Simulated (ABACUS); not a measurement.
Band-structure run, with input and output: Cu (part 1 of 2)

System: Cu (Fm-3m, 1 atom in the cell).
Method: Kohn-Sham DFT of a periodic cell, LDA-PW92, GBRV ultrasoft 1.5 LDA, no spin polarisation (ABACUS 3.10.1).

The structure derives from an entry of the Crystallography Open Database.

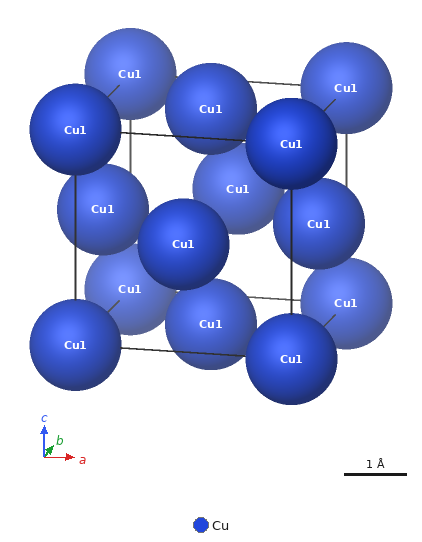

**Figure 1.** The structure (spheres-only view of the cell 4 times as large as that of the calculation, set on its symmetry axes, seen slightly off an axis; atoms are numbered from 1 in the order of the input).

### The input
```
INPUT_PARAMETERS
suffix              Cu
calculation         scf
basis_type          pw
pseudo_dir          ./
symmetry            1
dft_functional      LDA_X+LDA_C_PW
ecutwfc             40
pseudo_rcut         10
nspin               1
nbands              20
ks_solver           dav
smearing_method     fd
smearing_sigma      0.00367493
scf_thr             1e-08
scf_nmax            100
mixing_type         broyden
mixing_beta         0.7
cal_force           1
cal_stress          1
ecutrho             320
out_chg             1
kpar                4
```

### File STRU
```
ATOMIC_SPECIES
Cu 63.5460 cu_lda_v1.2.uspp.F.UPF

LATTICE_CONSTANT
1.8897261246

LATTICE_VECTORS
0.0000000000 1.8075000000 1.8075000000
1.8075000000 0.0000000000 1.8075000000
1.8075000000 1.8075000000 0.0000000000

ATOMIC_POSITIONS
Direct

Cu
0.0
1
0.0000000000 0.0000000000 0.0000000000 1 1 1
```

### File KPT
```
K_POINTS
0
Gamma
10 10 10 0 0 0
```

Hardware: 4 threads of Intel Xeon @ 2.90GHz (Ice Lake), 16 GiB of memory available, shared host.

Launch command:
```bash
OMP_NUM_THREADS=1 mpirun -np 4 abacus > log
```

### Output
```
ABACUS v3.10.1

               Atomic-orbital Based Ab-initio Computation at UStc

 ------------------------------------------------------------------------------------

 READING GENERAL INFORMATION
                           global_out_dir = OUT.Cu/
                           global_in_card = INPUT
                               pseudo_dir = ./
                              orbital_dir =
                                    DSIZE = 4
                                    GSIZE = 1

 READING UNITCELL INFORMATION
                                    ntype = 1
                  lattice constant (Bohr) = 1.88973
              lattice constant (Angstrom) = 1

 READING ATOM TYPE 1
                               atom label = Cu
                      L=0, number of zeta = 1
                      L=1, number of zeta = 1
                      L=2, number of zeta = 1
             number of atom for this type = 1

                        TOTAL ATOM NUMBER = 1
DIRECT COORDINATES
    atom                   x                   y                   z     mag                  vx                  vy                  vz
taud_Cu1            0.0000000000        0.0000000000        0.0000000000  0.0000        0.0000000000        0.0000000000        0.0000000000

                          Volume (Bohr^3) = 79.7006
                             Volume (A^3) = 11.8104

 Lattice vectors: (Cartesian coordinate: in unit of a_0)
                   +0             +1.8075             +1.8075
              +1.8075                  +0             +1.8075
              +1.8075             +1.8075                  +0
 Reciprocal vectors: (Cartesian coordinate: in unit of 2 pi/a_0)
            -0.276625           +0.276625           +0.276625
            +0.276625           -0.276625           +0.276625
            +0.276625           +0.276625           -0.276625
 The esolver type has been set to : ksdft_pw

                PAO radial cut off (Bohr) = 10

 Read in pseudopotential file is cu_lda_v1.2.uspp.F.UPF
                     pseudopotential type = US
          exchange-correlation functional = PZ
                 nonlocal core correction = 1
                        valence electrons = 19
                                     lmax = 2
                           number of zeta = 5
                     number of projectors = 6
                           L of projector = 0
                           L of projector = 0
                           L of projector = 1
                           L of projector = 1
                           L of projector = 2
                           L of projector = 2
 XC functional updated to : LDA_X+LDA_C_PW
          exchange-correlation functional = LDA_X+LDA_C_PW
     initial pseudo atomic orbital number = 13

 SETUP THE ELECTRONS NUMBER
            electron number of element Cu = 19
      total electron number of element Cu = 19
            AUTOSET number of electrons:  = 19
                           occupied bands = 10
                                   NBANDS = 20
                                   NLOCAL = 9

%%%%%%%%%%%%%%%%%%%%%%%%%%%%%%%%%%%%%%%%%%%%%%%%%%%%%%%%%%%%%%%%%%%%%%%%%%%%%%%%%%%%%%%%%%%%%%%%%%%%%%%%%%
 Warning: the number of valence electrons in pseudopotential > 11 for Cu: [Ar] 3d10 4s1
 Pseudopotentials with additional electrons can yield (more) accurate outcomes, but may be less efficient.
 If you're confident that your chosen pseudopotential is appropriate, you can safely ignore this warning.
%%%%%%%%%%%%%%%%%%%%%%%%%%%%%%%%%%%%%%%%%%%%%%%%%%%%%%%%%%%%%%%%%%%%%%%%%%%%%%%%%%%%%%%%%%%%%%%%%%%%%%%%%%

 SETUP THE PLANE WAVE BASIS
 energy cutoff for charge/potential (unit:Ry) = 160
            fft grid for charge/potential = [ 20, 20, 20 ]
                        fft grid division = [ 1, 1, 1 ]
        big fft grid for charge/potential = [ 27, 27, 27 ]
                                     nbxx = 19683
                                     nrxx = 8000

 SETUP PLANE WAVES FOR CHARGE/POTENTIAL
                    number of plane waves = 2733
                         number of sticks = 253

 PARALLEL PW FOR CHARGE/POTENTIAL
     PROC   COLUMNS(POT)             PW
        1            253           2733
 --------------- sum -------------------
        1            253           2733
                            number of |g| = 65
                                  max |g| = 14.3095
                                  min |g| = 0

 energy cutoff for dense charge/potential (unit:Ry) = 320
      fft grid for dense charge/potential = [ 27, 27, 27 ]
                                     nrxx = 19683

 SETUP PLANE WAVES FOR dense CHARGE/POTENTIAL
                    number of plane waves = 7727
                         number of sticks = 511

 PARALLEL PW FOR dense CHARGE/POTENTIAL
     PROC   COLUMNS(POT)             PW
        1            511           7727
 --------------- sum -------------------
        1            511           7727
                            number of |g| = 128
                                  max |g| = 28.7721
                                  min |g| = 0

----------- Double Check Mixing Parameters Begin ------------
mixing_type: broyden
mixing_beta: 0.7
mixing_gg0: 1
mixing_gg0_min: 0.1
mixing_ndim: 8
----------- Double Check Mixing Parameters End ------------

 LATTICE VECTORS: (CARTESIAN COORDINATE: IN UNIT OF A0)
                   +0             +1.8075             +1.8075
              +1.8075                  +0             +1.8075
              +1.8075             +1.8075                  +0
                       right hand lattice = 1
                                   NORM_A = 2.55619
                                   NORM_B = 2.55619
                                   NORM_C = 2.55619
                           ALPHA (DEGREE) = 60
                           BETA  (DEGREE) = 60
                           GAMMA (DEGREE) = 60

 The lattice vectors have been changed (STRU_SIMPLE.cif)

(for optimal symmetric configuration:)
                             BRAVAIS TYPE = 3
                     BRAVAIS LATTICE NAME = 03. Cubic F (face-centered)
                                    ibrav = 3
                                    IBRAV = 3
                                  BRAVAIS = FACE CENTERED CUBIC
                       LATTICE CONSTANT A = 3.615
Original cell was already a primitive cell.
                        ROTATION MATRICES = 48
              PURE POINT GROUP OPERATIONS = 48
                   SPACE GROUP OPERATIONS = 48
                              POINT GROUP = O_h
               POINT GROUP IN SPACE GROUP = O_h

 SETUP K-POINTS
                                    nspin = 1
                   Input type of k points = Monkhorst-Pack(Gamma)
                                   nkstot = 1000
                       right hand lattice = 1
(for reciprocal lattice: )
                             BRAVAIS TYPE = 2
                     BRAVAIS LATTICE NAME = 02. Cubic I (body-centered)
                                    ibrav = 2
                       right hand lattice = 1
(for k-lattice: )
                             BRAVAIS TYPE = 2
                     BRAVAIS LATTICE NAME = 02. Cubic I (body-centered)
                                    ibrav = 2
                       right hand lattice = 1
                        ROTATION MATRICES = 48
                               nkstot_ibz = 47
K-POINTS REDUCTION ACCORDING TO SYMMETRY
     IBZ    DIRECT_X    DIRECT_Y    DIRECT_Z  WEIGHT  ibz2bz
       1  0.00000000  0.00000000  0.00000000  0.0010       0
       2  0.10000000  0.10000000  0.10000000  0.0080       1
       3  0.20000000  0.20000000  0.20000000  0.0080       2
       4  0.30000000  0.30000000  0.30000000  0.0080       3
       5  0.40000000  0.40000000  0.40000000  0.0080       4
       6  0.50000000  0.50000000  0.50000000  0.0040       5
       7  0.10000000  0.10000000  0.00000000  0.0060      11
       8  0.20000000  0.20000000  0.10000000  0.0240      12
       9  0.30000000  0.30000000  0.20000000  0.0240      13
      10  0.40000000  0.40000000  0.30000000  0.0240      14
      11  0.50000000  0.50000000  0.40000000  0.0240      15
      12  0.50000000  0.40000000  0.40000000  0.0240      16
      13  0.40000000  0.30000000  0.30000000  0.0240      17
      14  0.30000000  0.20000000  0.20000000  0.0240      18
      15  0.10000000  0.10000000  0.20000000  0.0120      19
      16  0.20000000  0.20000000  0.00000000  0.0060      22
      17  0.30000000  0.30000000  0.10000000  0.0240      23
      18  0.40000000  0.40000000  0.20000000  0.0240      24
      19  0.50000000  0.50000000  0.30000000  0.0240      25
      20 -0.40000000  0.40000000  0.40000000  0.0240      26
      21  0.50000000  0.30000000  0.30000000  0.0240      27
      22  0.40000000  0.20000000  0.20000000  0.0120      28
      23  0.30000000  0.30000000  0.00000000  0.0060      33
      24  0.40000000  0.40000000  0.10000000  0.0240      34
      25  0.50000000  0.50000000  0.20000000  0.0240      35
      26 -0.30000000  0.40000000  0.40000000  0.0240      36
      27 -0.40000000  0.30000000  0.30000000  0.0120      37
      28  0.40000000  0.40000000  0.00000000  0.0060      44
      29  0.50000000  0.50000000  0.10000000  0.0240      45
      30 -0.20000000  0.40000000  0.40000000  0.0120      46
[... 17 further k points ...]

                               nkstot now = 47
[... K-POINTS DIRECT COORDINATES: 47 rows ...]

           k-point number in this process = 12
       minimum distributed K point number = 11
[... stars of the k points ...]

[... K-POINTS CARTESIAN COORDINATES: 12 rows ...]

[... K-POINTS DIRECT COORDINATES: 12 rows ...]

 SETUP PLANE WAVES FOR WAVE FUNCTIONS
     energy cutoff for wavefunc (unit:Ry) = 40
              fft grid for wave functions = [ 20, 20, 20 ]
                    number of plane waves = 531
                         number of sticks = 85

 PARALLEL PW FOR WAVE FUNCTIONS
     PROC   COLUMNS(POT)             PW
        1             85            531
 --------------- sum -------------------
        1             85            531

 SETUP NONLOCAL PSEUDOPOTENTIALS IN PLANE WAVE BASIS
 Cu non-local projectors:
 projector 1 L=0
 projector 2 L=0
 projector 3 L=1
 projector 4 L=1
 projector 5 L=2
 projector 6 L=2
      TOTAL NUMBER OF NONLOCAL PROJECTORS = 18

 Init Non-Local PseudoPotential table :
 Init Non-Local-Pseudopotential done.

                                     npwx = 344

 Make real space PAO into reciprocal space.
       max mesh points in Pseudopotential = 689
     dq(describe PAO in reciprocal space) = 0.01
                                    max q = 763

 number of pseudo atomic orbitals for Cu is 5
WARNING: norm of atomic wavefunction # 5 of atomic type Cu is 0.999963, renormalized

 -------------------------------------------
 SELF-CONSISTENT
 -------------------------------------------
                                 init_chg = atomic

 PW ALGORITHM --------------- ION=   1  ELEC=   1--------------------------------

 Density error is 5.43623724052
                          Error Threshold = 0.01
----------------------------------------------------------
     Energy           Rydberg                 eV
----------------------------------------------------------
 E_KohnSham     -400.1583078524      -5444.4330888313
 E_Harris       -451.8624379050      -6147.9038676795
 E_Fermi        1.6170577011         22.0011987296
----------------------------------------------------------

 PW ALGORITHM --------------- ION=   1  ELEC=   2--------------------------------

 Density error is 10.8993033365
                          Error Threshold = 0.01
----------------------------------------------------------
     Energy           Rydberg                 eV
```
